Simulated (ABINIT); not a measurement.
# Beyond one shot: SnS2 (Berndtite-2T)

How far does self-consistency move the gap of SnS2 (Berndtite-2T)?

Method: PBEsol and many-body steps on it, plane waves, in ABINIT 10.8.3.

The database entry behind the starting cell differs from later determinations by our own check (c about 0.5 % short), so it need not match the best structure at ambient conditions.

### 1. Set-up

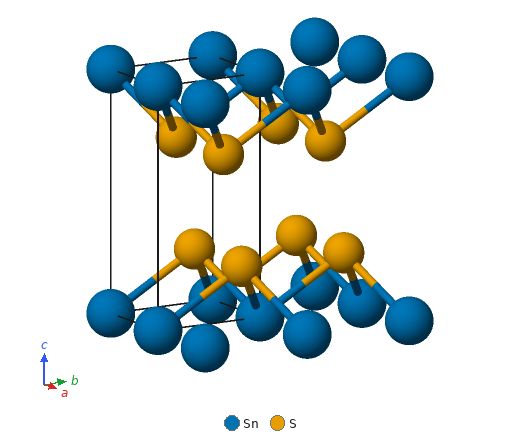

Start, viewed slightly off an axis; tin blue, sulfur orange. 2×2×1 cells are drawn. Bonds to atoms that aren't drawn are left out. Some periodic images of atoms are drawn too.

As a file:

```cif
data_structure
_symmetry_space_group_name_H-M 'P 1'
_symmetry_Int_Tables_number 1
_cell_length_a 3.6390
_cell_length_b 3.6390
_cell_length_c 5.8680
_cell_angle_alpha 90.000
_cell_angle_beta 90.000
_cell_angle_gamma 120.000
_cell_volume 67.30
loop_
_atom_site_label
_atom_site_type_symbol
_atom_site_fract_x
_atom_site_fract_y
_atom_site_fract_z
_atom_site_occupancy
Sn1 Sn 0.00000 0.00000 0.00000 1
S2 S 0.33333 0.66667 0.25000 1
S3 S 0.66667 0.33333 0.75000 1
```

The cell and positions come from the Crystallography Open Database and are kept as given unless a step says otherwise.

### 2. Empty states on the mesh, 3×3×2 mesh, 106 bands

This step: ABINIT 10.8.3; DFT, PBEsol, plane waves, norm-conserving pseudopotentials.

The sums over transitions need many empty states on a uniform mesh; this step solves for them.

File run.abi:

```
acell 3*1.0 Angstrom
rprim 
  3.639000000016 -0.000000000004 0.000000000000
  -1.819500000005 3.151466444388 0.000000000000
  0.000000000000 0.000000000000 5.868000000000
ntypat 2
znucl 50 16
natom 3
typat 1 2 2
xred 
  0.000000000000 0.000000000000 0.000000000000
  0.333333333333 0.666666666667 0.250000000000
  0.666666666667 0.333333333333 0.750000000000
pp_dirpath "pseudos"
pseudos "Sn.upf, S.upf"
ecut 38
ngkpt 3 3 2
nshiftk 1
shiftk 0 0 0
kptopt 1
chksymbreak 0
iscf -2
irdden 1
istwfk *1
nband 106
nbdbuf 8
tolwfr 1e-09
nstep 60
prtvol 0
indata_prefix "in"
outdata_prefix "out"
tmpdata_prefix "tmp"
```

Launch:

```bash
$ OMP_NUM_THREADS=1 mpirun -n 8 abinit run.abi > log
```

Numbers of over 12 decimals in the logs are rounded to 6 here.

The program printed:

```text
.Version 10.8.3 of ABINIT. v10.8.2 released Aug 2026.

 Symmetries : space group P-3 m 1 (#164); Bravais hP (primitive hexag.)
[... echo of the input left out ...]
== DATASET  1 ==================================================================
-   mpi_nproc: 8, omp_nthreads: 1 (-1 if OMP is not activated)
-    --> not optimal distribution: autoparal keyword recommended in input file <--

--- !DatasetInfo
iteration_state: {dtset: 1, }
dimensions: {natom: 3, nkpt: 6, mband: 106, nsppol: 1, nspinor: 1, nspden: 1, mpw: 5155, }
cutoff_energies: {ecut:  38.0, pawecutdg:  -1.0, }
[...]
2.09585    2.10650    2.10650    2.11361    2.12843    2.14497    2.20062    2.22923
   2.22923    2.25519    2.25519    2.26107    2.27530    2.27530    2.32190    2.34606
   2.35872    2.35923
 prteigrs : prtvol=0 or 1, do not print more k-points.

== END DATASET(S) ==============================================================
================================================================================

 -outvars: echo values of variables after computation  --------
            nband         106
             nkpt           6
          spgroup         164
 [... the other variables as echoed above ...]

 Calculation completed.
```

Wall time 17 s (8 MPI ranks of Arm Neoverse V1, shared host); peak memory 0.67 GiB.

Numbers from this step:

| Property | Result |
| --- | --- |
| gap | 1.819 eV |
| k of the valence top | 0, 0, 0 |
| k of the conduction bottom | 0.3333, 0, 0.5 |
| least direct gap | 1.859 eV |
| k points computed | 6 |
| lowest point of the top converged band, above the valence top | 56.5428 eV |

On this mesh the gap is 1.819 eV.

The density comes from a self-consistent run that is not shown.

### 3. Screening, 3×3×2 mesh, 98 bands, screening to 130.6 eV

The RPA dielectric matrix is built and inverted for each q.

This step: RPA screening on PBEsol, plane waves, norm-conserving pseudopotentials.

Changes to run.abi since step 2:

```diff
@@ -21,10 +21,11 @@
 chksymbreak 0
-iscf -2
-irdden 1
 istwfk *1
-nband 106
-nbdbuf 8
-tolwfr 1e-09
-nstep 60
-prtvol 0
+occopt 1
+irdwfk 1
+optdriver 3
+nband 98
+ecuteps 4.8
+inclvkb 2
+awtr 1
+symchi 1
 indata_prefix "in"
```

The program printed:

```text
.Version 10.8.3 of ABINIT. v10.8.2 released Aug 2026.

 Symmetries : space group P-3 m 1 (#164); Bravais hP (primitive hexag.)
[... echo of the input left out ...]
== DATASET  1 ==================================================================
-   mpi_nproc: 8, omp_nthreads: 1 (-1 if OMP is not activated)

--- !DatasetInfo
iteration_state: {dtset: 1, }
dimensions: {natom: 3, nkpt: 6, mband: 98, nsppol: 1, nspinor: 1, nspden: 1, mpw: 5155, }
cutoff_energies: {ecut:  38.0, pawecutdg:  -1.0, }
electrons: {nelect:   3.40000000E+01, charge:   0.00000000E+00, occopt:   1.00000000E+00, tsmear:   1.00000000E-02, }

 SCREENING: Calculation of the susceptibility and dielectric matrices

 Based on a program developped by R.W. Godby, V. Olevano, G. Onida, and L. Reining.
 Incorporated in ABINIT by V. Olevano, G.-M. Rignanese, and M. Torrent.
.Using double precision arithmetic ; gwpc =  8

[... cell and pseudopotentials left out ...]
--------------------------------------------------------------------------------

 ==== K-mesh for the wavefunctions ====
 Number of points in the irreducible wedge :     6
[... list of points left out ...]
 Together with 12 symmetry operations and time-reversal symmetry
 yields    18 points in the full Brillouin Zone.

 ==== Q-mesh for the screening function ====
 Number of points in the irreducible wedge :     6
[... list of points left out ...]
 Together with 12 symmetry operations and time-reversal symmetry
 yields    18 points in the full Brillouin Zone.

 setmesh: FFT mesh size selected  =    24x   24x   45
          total number of points  =        25920

 vcoul_init : cutoff-mode = AUXILIARY_FUNCTION
 q-points for optical limit:   1
     1)      0.000010    0.000020    0.000030

- screening: taking advantage of time-reversal symmetry
- Maximum band index for partially occupied states nbvw = 17
- Remaining bands to be divided among processors   nbcw = 81
- Number of bands treated by each node ~10

 Number of electrons calculated from density =   34.0000; Expected =   34.0000
 average of density, n =  0.074868
 r_s =    1.4719
 omega_plasma =   26.3939 [eV]

 calculating chi0 at frequencies [eV] :
  1    0.000000E+00    0.000000E+00
  2    0.000000E+00    2.639395E+01

--------------------------------------------------------------------------------
  q-point number  1        q = ( 0.000000, 0.000000, 0.000000) [r.l.u.]
--------------------------------------------------------------------------------
[... chi0 elements left out ...]
 For q-point:  0.000010 0.000020 0.000030
  dielectric constant =  11.8651
  dielectric constant without local fields =  13.7654

  Average fulfillment of the sum rule on Im[epsilon] for q-point    1 :     56.27  [%]
[... wings left out ...]
  q-point number  2        q = ( 0.333333, 0.000000, 0.000000) [r.l.u.]
--------------------------------------------------------------------------------
[... chi0 elements left out ...]
  Average fulfillment of the sum rule on Im[epsilon] for q-point    2 :     61.34  [%]

 [... 4 further q-points ...]
```

It took 12 s on 8 MPI ranks; peak memory 1.4 GiB; 93 s of CPU time.

This step gave:

- ε∞ with local fields, on this mesh, along the program's q direction: 11.87
- the same without local fields: 13.77
- plasma frequency: 26.39 eV
- plane waves in the screening matrix: 245

Local fields lower ε∞ by 14 %. On a Γ-centred mesh this coarse the value itself is usually too large, while a short band sum pulls it down.

### 4. G0W0

The self-energy is evaluated for the states that the input lists, and the levels follow from it, in one-shot runs by the linearised quasiparticle equation.

This step: G0W0 on PBEsol, plane waves, norm-conserving pseudopotentials.

Changes to run.abi since step 3:

```diff
@@ -24,8 +24,17 @@
 irdwfk 1
-optdriver 3
+optdriver 4
 nband 98
+gwcalctyp 0
+ecutsigx 38
+symsigma 1
+nkptgw 2
+kptgw 
+  0.0000000000 0.0000000000 0.0000000000
+  0.3333333333 0.0000000000 0.5000000000
+bdgw 
+  15 19
+  16 19
 ecuteps 4.8
-inclvkb 2
-awtr 1
-symchi 1
+irdscr 1
+ppmodel 1
 indata_prefix "in"
```

The program printed:

```text
.Version 10.8.3 of ABINIT. v10.8.2 released Aug 2026.

 Symmetries : space group P-3 m 1 (#164); Bravais hP (primitive hexag.)
[... echo of the input left out ...]
== DATASET  1 ==================================================================
-   mpi_nproc: 8, omp_nthreads: 1 (-1 if OMP is not activated)

--- !DatasetInfo
iteration_state: {dtset: 1, }
dimensions: {natom: 3, nkpt: 6, mband: 98, nsppol: 1, nspinor: 1, nspden: 1, mpw: 5155, }
cutoff_energies: {ecut:  38.0, pawecutdg:  -1.0, }
electrons: {nelect:   3.40000000E+01, charge:   0.00000000E+00, occopt:   1.00000000E+00, tsmear:   1.00000000E-02, }

 SIGMA: Calculation of the GW corrections

 Based on a program developped by R.W. Godby, V. Olevano, G. Onida, and L. Reining.
 Incorporated in ABINIT by V. Olevano, G.-M. Rignanese, and M. Torrent.
.Using double precision arithmetic ; gwpc =  8

[... cell and pseudopotentials left out ...]
--------------------------------------------------------------------------------

 ==== K-mesh for the wavefunctions ====
 Number of points in the irreducible wedge :     6
[... list of points left out ...]
 Together with 12 symmetry operations and time-reversal symmetry
 yields    18 points in the full Brillouin Zone.

 ==== Q-mesh for screening function ====
 Number of points in the irreducible wedge :     6
[... list of points left out ...]
 Together with 12 symmetry operations and time-reversal symmetry
 yields    18 points in the full Brillouin Zone.

 vcoul_init : cutoff-mode = AUXILIARY_FUNCTION
 q-points for optical limit:   1
     1)      0.000010    0.000020    0.000030
 setmesh: FFT mesh size selected  =    36x   36x   64
          total number of points  =        82944

 Number of electrons calculated from density =   34.0000; Expected =   34.0000
 average of density, n =  0.074868
 r_s =    1.4719
 omega_plasma =   26.3939 [eV]

 === KS Band Gaps ===
  >>>> For spin  1
   Minimum direct gap =   1.8593 [eV], located at k-point      :   0.0000  0.0000  0.0000
   Fundamental gap    =   1.8187 [eV], Top of valence bands at :   0.0000  0.0000  0.0000
                                       Bottom of conduction at :   0.3333  0.0000  0.5000
 SIGMA fundamental parameters:
 PLASMON POLE MODEL  1
 number of plane-waves for SigmaX                 5155
 number of plane-waves for SigmaC and W            245
 number of plane-waves for wavefunctions          5155
 number of bands                                    98
 number of independent spin polarizations            1
 number of spinorial components                      1
 number of k-points in IBZ                           6
 number of q-points in IBZ                           6
 number of symmetry operations                      12
 number of k-points in BZ                           18
 number of q-points in BZ                           18
 number of frequencies for dSigma/dE                 9
 frequency step for dSigma/dE [eV]                0.25
 number of omega for Sigma on real axis              0
 max omega for Sigma on real axis  [eV]           0.00
 zcut for avoiding poles [eV]                     0.10

 EPSILON^-1 parameters (SCR file):
 dimension of the eps^-1 matrix on file            245
 dimension of the eps^-1 matrix used               245
 number of plane-waves for wavefunctions          5155
 number of bands                                    98
 number of q-points in IBZ                           6
 number of frequencies                               2
 number of real frequencies                          1
 number of imag frequencies                          1

 matrix elements of self-energy operator (all in [eV])

 Perturbative Calculation

--- !SelfEnergy_ee
iteration_state: {dtset: 1, }
kpoint     : [   0.000,    0.000,    0.000, ]
spin       : 1
KS_gap     :    1.859
QP_gap     :    2.863
Delta_QP_KS:    1.003
data: !SigmaeeData |
     Band     E0 <VxcDFT>   SigX SigC(E0)      Z dSigC/dE  Sig(E)    E-E0       E
       15   4.435 -13.574 -16.290   2.279   0.770  -0.299 -13.911  -0.337   4.099
       16   4.435 -13.574 -16.290   2.279   0.770  -0.299 -13.911  -0.337   4.099
       17   4.824 -13.400 -16.051   2.190   0.771  -0.297 -13.756  -0.355   4.469
       18   6.683 -13.131  -8.840  -3.478   0.797  -0.254 -12.483   0.648   7.331
       19   8.331 -11.117  -6.266  -4.083   0.809  -0.236 -10.496   0.621   8.952

--- !SelfEnergy_ee
iteration_state: {dtset: 1, }
kpoint     : [   0.333,    0.000,    0.500, ]
spin       : 1
KS_gap     :    2.369
QP_gap     :    3.355
Delta_QP_KS:    0.987
data: !SigmaeeData |
     Band     E0 <VxcDFT>   SigX SigC(E0)      Z dSigC/dE  Sig(E)    E-E0       E
       16   3.724 -12.645 -15.550   2.386   0.771  -0.297 -13.046  -0.401   3.324
       17   4.274 -13.273 -16.028   2.282   0.770  -0.298 -13.637  -0.364   3.910
       18   6.643 -12.888  -8.910  -3.195   0.795  -0.257 -12.265   0.623   7.265
       19   9.670 -11.087  -6.245  -4.142   0.803  -0.246 -10.525   0.562  10.232

== END DATASET(S) ==============================================================
================================================================================

 -outvars: echo values of variables after computation  --------
           etotal      0.0000000000E+00
            nband          98
             nkpt           6
          spgroup         164
 [... the other variables as echoed above ...]

 Calculation completed.
```

It took 6 s on 8 MPI ranks; peak memory 1 GiB.

This step gave:

* G0W0 gap on the points computed: 2.796 eV
* starting gap on the mesh: 1.819 eV
* k of the valence top: 0, 0, 0
* k of the conduction bottom: 0.3333, 0, 0.5
* Z at the valence top: 0.771
* Z at the conduction bottom: 0.795
* least direct G0W0 gap on the computed points: 2.862 eV

The gap on the mesh goes from 1.82 eV to 2.80 eV, a correction of +0.98 eV.

### 5. evGW0, cycle 1

This step: evGW0 on PBEsol, plane waves, norm-conserving pseudopotentials.

Changes to run.abi since step 4:

```diff
@@ -26,12 +26,20 @@
 nband 98
-gwcalctyp 0
+gwcalctyp 10
 ecutsigx 38
 symsigma 1
-nkptgw 2
+nkptgw 6
 kptgw 
   0.0000000000 0.0000000000 0.0000000000
+  0.3333333333 0.0000000000 0.0000000000
+  0.3333333333 0.3333333333 0.0000000000
+  0.0000000000 0.0000000000 0.5000000000
   0.3333333333 0.0000000000 0.5000000000
+  0.3333333333 0.3333333333 0.5000000000
 bdgw 
-  15 19
-  16 19
+  12 21
+  12 21
+  12 21
+  12 21
+  12 21
+  12 21
 ecuteps 4.8
```

The program printed:

```text
.Version 10.8.3 of ABINIT. v10.8.2 released Aug 2026.

 Symmetries : space group P-3 m 1 (#164); Bravais hP (primitive hexag.)
[... echo of the input left out ...]
== DATASET  1 ==================================================================
-   mpi_nproc: 8, omp_nthreads: 1 (-1 if OMP is not activated)

--- !DatasetInfo
iteration_state: {dtset: 1, }
dimensions: {natom: 3, nkpt: 6, mband: 98, nsppol: 1, nspinor: 1, nspden: 1, mpw: 5155, }
cutoff_energies: {ecut:  38.0, pawecutdg:  -1.0, }
electrons: {nelect:   3.40000000E+01, charge:   0.00000000E+00, occopt:   1.00000000E+00, tsmear:   1.00000000E-02, }

 SIGMA: Calculation of the GW corrections

 Based on a program developped by R.W. Godby, V. Olevano, G. Onida, and L. Reining.
 Incorporated in ABINIT by V. Olevano, G.-M. Rignanese, and M. Torrent.
.Using double precision arithmetic ; gwpc =  8

[... cell and pseudopotentials left out ...]
--------------------------------------------------------------------------------

 ==== K-mesh for the wavefunctions ====
 Number of points in the irreducible wedge :     6
[... list of points left out ...]
 Together with 12 symmetry operations and time-reversal symmetry
 yields    18 points in the full Brillouin Zone.

 ==== Q-mesh for screening function ====
 Number of points in the irreducible wedge :     6
[... list of points left out ...]
 Together with 12 symmetry operations and time-reversal symmetry
 yields    18 points in the full Brillouin Zone.

 vcoul_init : cutoff-mode = AUXILIARY_FUNCTION
 q-points for optical limit:   1
     1)      0.000010    0.000020    0.000030
 setmesh: FFT mesh size selected  =    36x   36x   64
          total number of points  =        82944

 Number of electrons calculated from density =   34.0000; Expected =   34.0000
[...]
KS_gap     :    2.369
QP_gap     :    3.355
Delta_QP_KS:    0.987
data: !SigmaeeData |
     Band     E_DFT   <VxcDFT>   E(N-1)  <Hhartree>   SigX  SigC[E(N-1)]    Z     dSigC/dE  Sig[E(N)]  DeltaE  E(N)_pert E(N)_diago
[...]
--- !SelfEnergy_ee
iteration_state: {dtset: 1, }
kpoint     : [   0.333,    0.333,    0.500, ]
spin       : 1
KS_gap     :    3.399
QP_gap     :    4.471
Delta_QP_KS:    1.072
data: !SigmaeeData |
     Band     E_DFT   <VxcDFT>   E(N-1)  <Hhartree>   SigX  SigC[E(N-1)]    Z     dSigC/dE  Sig[E(N)]  DeltaE  E(N)_pert E(N)_diago
[...]
20    10.069   -11.169    10.069    21.238    -6.350    -4.085     0.805    -0.242   -10.579     0.590    10.660    10.803
       21    11.817   -12.031    11.817    23.848    -6.511    -4.600     0.788    -0.269   -11.306     0.725    12.542    12.738

 New Fermi energy :        2.166079E-01 Ha ,    5.894202E+00 eV

 === QP Band Gaps ===
  >>>> For spin  1
   Minimum direct gap =   3.1330 [eV], located at k-point      :   0.0000  0.0000  0.0000
   Fundamental gap    =   3.0625 [eV], Top of valence bands at :   0.0000  0.0000  0.0000
                                       Bottom of conduction at :   0.3333  0.0000  0.5000

 writing QP data on file : out_QPS

 Convergence of QP corrections
 >>>>> For spin  1 <<<<<
.  kptgw no:  1; Maximum DeltaE = (  60.924  61.989) for band index:  9
.  kptgw no:  2; Maximum DeltaE = (   0.621  -0.001) for band index:  9
.  kptgw no:  3; Maximum DeltaE = (   0.771  -0.005) for band index: 10
.  kptgw no:  4; Maximum DeltaE = (   0.721   0.000) for band index: 10
.  kptgw no:  5; Maximum DeltaE = (   0.795  -0.001) for band index: 10
.  kptgw no:  6; Maximum DeltaE = (   0.629   0.000) for band index: 10

== END DATASET(S) ==============================================================
================================================================================

 -outvars: echo values of variables after computation  --------
           etotal      0.0000000000E+00
            nband          98
             nkpt           6
          spgroup         164
 [... the other variables as echoed above ...]

 Calculation completed.
```

It took 25 s on 8 MPI ranks; peak memory 1.8 GiB.

This step gave:

```yaml
quasiparticle_gap_on_the_mesh: 3.062 eV
gap_of_the_density_functional_on_the_mesh: 1.819 eV
k_of_the_valence_top: 0, 0, 0
k_of_the_conduction_bottom: 0.3333, 0, 0.5
z_at_the_valence_top: 0.771
z_at_the_conduction_bottom: 0.795
least_direct_quasiparticle_gap_on_the_computed_points: 3.133 eV
```

Against G0W0 in ABINIT (3×3×2 mesh, 98 bands, screening to 130.6 eV, Godby-Needs plasmon pole), the gap moves by +0.266 eV. This first cycle still uses the starting levels; it takes the full correction, at all points of the mesh, and its linearised value is 2.796 eV.

### 6. evGW0, cycle 2

The corrected levels of the last cycle go back in.

Changes to run.abi since step 5:

```diff
@@ -47,2 +47,3 @@
 ppmodel 1
+irdqps 1
 indata_prefix "in"
```

The program printed:

```text
.Version 10.8.3 of ABINIT. v10.8.2 released Aug 2026.

 Symmetries : space group P-3 m 1 (#164); Bravais hP (primitive hexag.)
[... echo of the input left out ...]
== DATASET  1 ==================================================================
-   mpi_nproc: 8, omp_nthreads: 1 (-1 if OMP is not activated)

--- !DatasetInfo
iteration_state: {dtset: 1, }
dimensions: {natom: 3, nkpt: 6, mband: 98, nsppol: 1, nspinor: 1, nspden: 1, mpw: 5155, }
cutoff_energies: {ecut:  38.0, pawecutdg:  -1.0, }
[...]
.  kptgw no:  4; Maximum DeltaE = (   0.057   0.000) for band index:  7
.  kptgw no:  5; Maximum DeltaE = (  -0.090   0.001) for band index: 10
.  kptgw no:  6; Maximum DeltaE = (   0.050   0.000) for band index:  7

== END DATASET(S) ==============================================================
================================================================================

 -outvars: echo values of variables after computation  --------
           etotal      0.0000000000E+00
            nband          98
             nkpt           6
          spgroup         164
 [... the other variables as echoed above ...]

 Calculation completed.
```

Run time: 25 s. Hardware: 8 MPI ranks; peak memory 1.8 GiB.

Numbers from this step:

```yaml
quasiparticle_gap_on_the_mesh: 2.894 eV
gap_of_the_density_functional_on_the_mesh: 1.819 eV
k_of_the_valence_top: 0, 0, 0
k_of_the_conduction_bottom: 0.3333, 0, 0.5
least_direct_quasiparticle_gap_on_the_computed_points: 2.964 eV
```

Against the cycle before, the gap moves by −0.168 eV.

(Part 1 of 3 ends here.)

[Paths, hosts, dates, memory and timing lines, banners, echoed tables and standing remarks are left out of the program output.]

[Logs are printed without paths, hosts, clocks, repeated set-up lines and the standing remarks that a program may print on its own settings, such as how far it seeks lower states.]

[Runs of the session that timed out or met a known fault of the program may be left out.]

[Hosts, paths, dates, database ids (printed as entryN), source tags and the programs' standing remarks are cut or masked in the printed files.]

[G0W0 gaps are taken among the corrected bands and points alone; a level outside them can change the order at an edge.]

[Where the unnamed code stands beside ABINIT at settings called matched, ABINIT's density can come from a denser mesh and the files from another edition; pairs whose starting gaps differed by over 0.03 eV were left out, so agreement reads better than it is.]
